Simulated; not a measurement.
# SrFeO₃: magnetic order against temperature

SrFeO₃ in the cubic space group Pm3̄m, a = 3.829 Å. Classical Heisenberg spins (512 of them), simulated by Monte Carlo with exchange couplings computed with PBE with a Hubbard term (U − J = 4.5 eV on Fe, a chosen value on which the result depends).

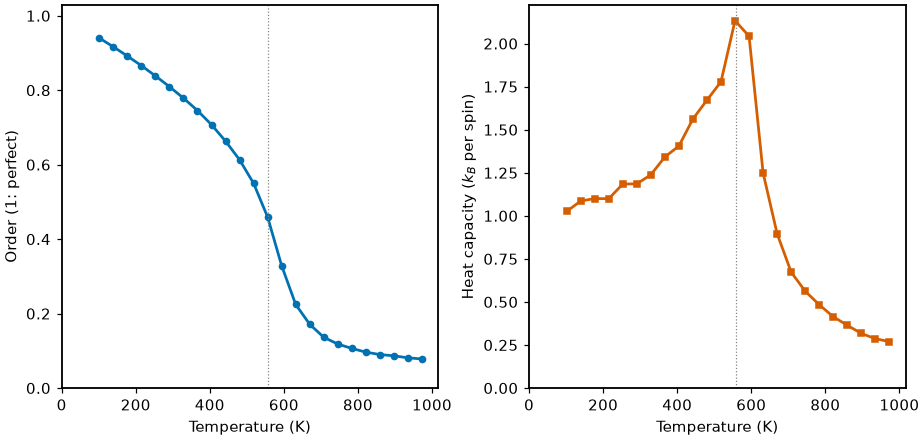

The heat capacity peaks near 558 K, where the ferromagnetic order breaks down; the grid of temperatures makes this uncertain by some 38 K. Mean-field theory with the same couplings puts the transition at 855 K, about 50 % higher, because it leaves out the fluctuations of neighbouring spins. Couplings and temperature belong to the order that was computed; the real material may order differently. Above the peak a little order remains because the simulated piece of crystal is finite, and the scatter of the points is statistical. Towards low temperature the heat capacity tends to one k_B per spin, not to zero: the spins are classical vectors.

Measured cost: 39 s on 4 threads of Arm Neoverse V2, shared host (SCF, exchange couplings and bands, from a saved state, PBE+U, spin-polarised, SrFeO3, 5 atoms, k-mesh 8×8×8, cutoff 420 eV). The earlier runs whose files it reads are not counted.
